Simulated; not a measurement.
# GaP (F-43m): the host for defect calculations, part 2 of 2

Before any defect goes in: GaP (F-43m) at rest, and how it screens a charge.

Plane-wave PAW DFT, r2SCAN; relaxation of the host's cell and atoms; PAW set soft_1 (the session's first sound run).

So far, mean electronic dielectric tensor: step 3 (dielectric tensors of the host) 10.7.

## 5. Defect free supercell at the zone centre

Level of this step: plane-wave PAW DFT, r2SCAN; single point of the defect-free host, a test of the k-point sampling; PAW set soft_1.

System of this step: GaP (F-43m). The cell holds 54 atoms: 27 Ga and 27 P. Cell: a = 11.565 Å, b = 11.565 Å, c = 11.565 Å, α = 60.0°, β = 60.0°, γ = 60.0°.

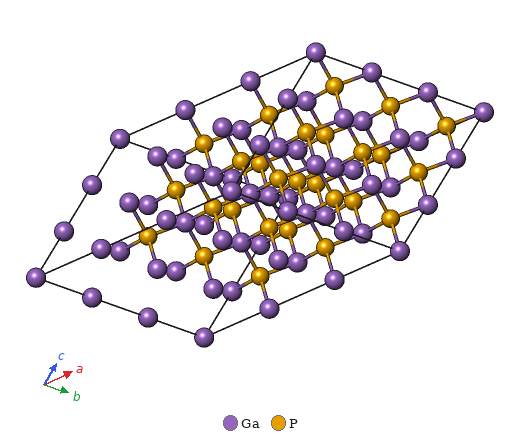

The cell of this step (gallium purple, phosphorus orange). Bonds to atoms that aren't drawn are left out. Some periodic images of atoms are drawn too.

Contents of pristine.sampling_gamma/input.yaml:

```yaml
crystal:
  lattice:
    - [0.0, 8.1774375, 8.1774375]
    - [8.1774375, 0.0, 8.1774375]
    - [8.1774375, 8.1774375, 0.0]
  atoms:
    - { symbol: Ga, position: [0.0, 0.0, 0.0] }
    - { symbol: P, position: [0.25, 0.25, 0.25] }
    - { symbol: Ga, position: [0.0, 0.0, 0.3333333333] }
    - { symbol: P, position: [0.25, 0.25, 0.5833333333] }
    - { symbol: Ga, position: [0.0, 0.0, 0.6666666667] }
    - { symbol: P, position: [0.25, 0.25, 0.9166666667] }
    - { symbol: Ga, position: [0.0, 0.3333333333, 0.0] }
    - { symbol: P, position: [0.25, 0.5833333333, 0.25] }
    - { symbol: Ga, position: [0.0, 0.3333333333, 0.3333333333] }
    - { symbol: P, position: [0.25, 0.5833333333, 0.5833333333] }
    - { symbol: Ga, position: [0.0, 0.3333333333, 0.6666666667] }
    - { symbol: P, position: [0.25, 0.5833333333, 0.9166666667] }
    - { symbol: Ga, position: [0.0, 0.6666666667, 0.0] }
    - { symbol: P, position: [0.25, 0.9166666667, 0.25] }
    - { symbol: Ga, position: [0.0, 0.6666666667, 0.3333333333] }
    - { symbol: P, position: [0.25, 0.9166666667, 0.5833333333] }
    - { symbol: Ga, position: [0.0, 0.6666666667, 0.6666666667] }
    - { symbol: P, position: [0.25, 0.9166666667, 0.9166666667] }
    - { symbol: Ga, position: [0.3333333333, 0.0, 0.0] }
    - { symbol: P, position: [0.5833333333, 0.25, 0.25] }
    - { symbol: Ga, position: [0.3333333333, 0.0, 0.3333333333] }
    - { symbol: P, position: [0.5833333333, 0.25, 0.5833333333] }
    - { symbol: Ga, position: [0.3333333333, 0.0, 0.6666666667] }
    - { symbol: P, position: [0.5833333333, 0.25, 0.9166666667] }
    - { symbol: Ga, position: [0.3333333333, 0.3333333333, 0.0] }
    - { symbol: P, position: [0.5833333333, 0.5833333333, 0.25] }
    - { symbol: Ga, position: [0.3333333333, 0.3333333333, 0.3333333333] }
    - { symbol: P, position: [0.5833333333, 0.5833333333, 0.5833333333] }
    - { symbol: Ga, position: [0.3333333333, 0.3333333333, 0.6666666667] }
    - { symbol: P, position: [0.5833333333, 0.5833333333, 0.9166666667] }
    - { symbol: Ga, position: [0.3333333333, 0.6666666667, 0.0] }
    - { symbol: P, position: [0.5833333333, 0.9166666667, 0.25] }
    - { symbol: Ga, position: [0.3333333333, 0.6666666667, 0.3333333333] }
    - { symbol: P, position: [0.5833333333, 0.9166666667, 0.5833333333] }
    - { symbol: Ga, position: [0.3333333333, 0.6666666667, 0.6666666667] }
    - { symbol: P, position: [0.5833333333, 0.9166666667, 0.9166666667] }
    - { symbol: Ga, position: [0.6666666667, 0.0, 0.0] }
    - { symbol: P, position: [0.9166666667, 0.25, 0.25] }
    - { symbol: Ga, position: [0.6666666667, 0.0, 0.3333333333] }
    - { symbol: P, position: [0.9166666667, 0.25, 0.5833333333] }
    - { symbol: Ga, position: [0.6666666667, 0.0, 0.6666666667] }
    - { symbol: P, position: [0.9166666667, 0.25, 0.9166666667] }
    - { symbol: Ga, position: [0.6666666667, 0.3333333333, 0.0] }
    - { symbol: P, position: [0.9166666667, 0.5833333333, 0.25] }
    - { symbol: Ga, position: [0.6666666667, 0.3333333333, 0.3333333333] }
    - { symbol: P, position: [0.9166666667, 0.5833333333, 0.5833333333] }
    - { symbol: Ga, position: [0.6666666667, 0.3333333333, 0.6666666667] }
    - { symbol: P, position: [0.9166666667, 0.5833333333, 0.9166666667] }
    - { symbol: Ga, position: [0.6666666667, 0.6666666667, 0.0] }
    - { symbol: P, position: [0.9166666667, 0.9166666667, 0.25] }
    - { symbol: Ga, position: [0.6666666667, 0.6666666667, 0.3333333333] }
    - { symbol: P, position: [0.9166666667, 0.9166666667, 0.5833333333] }
    - { symbol: Ga, position: [0.6666666667, 0.6666666667, 0.6666666667] }
    - { symbol: P, position: [0.9166666667, 0.9166666667, 0.9166666667] }
basis:
  ecutwfc: 500
  xc_grid: 2
hamiltonian:
  xc: r2scan
  pseudopotentials: { kind: paw, paw: { folder: soft_1 } }
kpoints:
  mp_grid: { grid: [1, 1, 1] }
scf:
  occupations: { method: fermi_dirac, width: 0.01 }
  max_iter: 100
  lower_state_search: "off"
checkpoint:
  write: "../pristine.sampling_gamma.run"
  compress: false
  write_wavefunctions: false
  write_every: 100000
```

Started as:

```bash
$ dft run input.yaml --threads 32 --pin off --max-ram 84787MiB --backend cuda --events-out ev --progress --plain --runs-dir out --max-vram 78GiB
```

Numbers of over 12 decimals in the logs are rounded to 6 here.

What it wrote:

```text
[...]
GPU FFT provider: cuFFT
GPU libraries: cuBLAS 13.8.1, cuFFT 12.4.0, cuSOLVER 12.3.2
[...]
Crystal: 54 atoms, lattice volume = 1093.658 Å³
Basis set: ecut = 500 eV, 27725 PW (Γ), exchange–correlation on 180×180×180 points (8 copies of the dense FFT grid, shifted against one another)
Bands: 297, of which v1, the nominal top of the filled ones, is band 243 counted from 1 (242 counted from 0)
Symmetry: 648 space group operations
[...]
k-points: 1
[...]
GPU buffer pool allocated for 729000 grid points (all kernels)
[...]
SCF iter   1: F=-122846.695817 eV  HF=-122850.954156 eV  |Δ(HF+E_count)|=         —  Δρ=5.49e-2  dr2=2.37e1  dr2_τ=5.97e-1  Hψ=1145
[...]
SCF iter   3: F=-122850.164891 eV  HF=-122850.164910 eV  |Δ(HF+E_count)|=   4.66e-1  Δρ=3.63e-3  dr2=2.19e-1  dr2_τ=3.50e-3  Hψ=370
automatic band count: iteration 3 solves 281 bands in place of 297: the levels show a gap, and the empty bands left out lie too high to hold charge; the band table lists the bands solved (type scf.n_extra_bands for more)
SCF iter   4: F=-122850.183958 eV  HF=-122850.188562 eV  |Δ(HF+E_count)|=   2.37e-2  Δρ=1.80e-3  dr2=1.71e-2  dr2_τ=2.61e-4  Hψ=535
[...]
SCF iter   9: F=-122850.189170 eV  HF=-122850.189170 eV  |Δ(HF+E_count)|=   2.06e-7  Δρ=1.17e-6  dr2=2.51e-8  dr2_τ=2.36e-10  Hψ=753
SCF 1 converged in 9 iterations: F = -122850.189170 eV  dr2 = 2.51e-8
[...]
SCF converged after 9 iterations
Free energy (F): -122850.189170 eV
[...]
Internal energy: -122850.189170 eV  (E = F + TS)
E sigma→0 (E₀):  -122850.189170 eV
Fermi energy:    7.954454 eV
[...]
```

The job ended after 1.4 s (1 × NVIDIA GB200 with 32 threads of Arm Neoverse V2, shared host; peak memory 1.2 GiB).

## 6. Defect free supercell at the quarter point

The supercell is run at one point off the zone centre, to see how far that sampling misses the dense mesh.

pristine.sampling_quarter/input.yaml, as its differences from pristine.sampling_gamma/input.yaml of step 5:

```diff
@@ -67,3 +67,3 @@
 kpoints:
-  mp_grid: { grid: [1, 1, 1] }
+  mp_grid: { grid: [1, 1, 1], shift: [0.25, 0.25, 0.25] }
 scf:
@@ -73,3 +73,3 @@
 checkpoint:
-  write: "../pristine.sampling_gamma.run"
+  write: "../pristine.sampling_quarter.run"
   compress: false
```

What it wrote:

```text
[...]
GPU FFT provider: cuFFT
GPU libraries: cuBLAS 13.8.1, cuFFT 12.4.0, cuSOLVER 12.3.2
[...]
Crystal: 54 atoms, lattice volume = 1093.658 Å³
Basis set: ecut = 500 eV, 27725 PW (Γ), exchange–correlation on 180×180×180 points (8 copies of the dense FFT grid, shifted against one another)
Bands: 297, of which v1, the nominal top of the filled ones, is band 243 counted from 1 (242 counted from 0)
Symmetry: 162 space group operations
k-points: 1
[...]
GPU buffer pool allocated for 729000 grid points (all kernels)
[...]
SCF iter   1: F=-122854.427003 eV  HF=-122857.483198 eV  |Δ(HF+E_count)|=         —  Δρ=5.22e-2  dr2=2.05e1  dr2_τ=5.16e-1  Hψ=1156
[...]
SCF iter   9: F=-122857.216440 eV  HF=-122857.216440 eV  |Δ(HF+E_count)|=   1.77e-7  Δρ=8.58e-7  dr2=1.29e-8  dr2_τ=1.05e-10  Hψ=910
SCF 1 converged in 9 iterations: F = -122857.216440 eV  dr2 = 1.29e-8
[...]
SCF converged after 9 iterations
Free energy (F): -122857.216440 eV
[...]
Internal energy: -122857.216440 eV  (E = F + TS)
E sigma→0 (E₀):  -122857.216440 eV
Fermi energy:    7.909686 eV
[...]
```

Elapsed: 1.5 s, on 1 × NVIDIA GB200 with 32 threads; peak memory 1.5 GiB; 3.1 s of CPU time.

## 7. Summary of results

```
primitive cell vectors, lengths                                      : 3.855, 3.855, 3.855 Å
electronic dielectric constant                                       : 10.68
static dielectric constant                                           : 12.72
gap on the k-mesh of the response run (PBEsol)                       : 1.52 eV
energy an atom at the zone centre alone less that on the dense mesh  : 0.242 eV
energy an atom at one point at (¼, ¼, ¼) less that on the dense mesh : 0.112 eV
```

What this shows: The k-mesh can miss the band edges, so this gap is an upper bound at this level. All at zero temperature.

[Logs are printed without paths, hosts, clocks, repeated set-up lines and the standing remarks that a program may print on its own settings, such as how far it seeks lower states.]

[Hosts, paths, dates, database ids (printed as entryN), source tags and the programs' standing remarks are cut or masked in the printed files.]

[Runs of the host that timed out are not shown.]

[For some hosts the program warned that the k-mesh of the response run may be too coarse for force constants and the static dielectric constant; such warnings are not always shown.]

[The program warned that the k-mesh of a response run behind this text may be too coarse: force constants, and the static dielectric constant and all else formed from them, are not shown converged.]
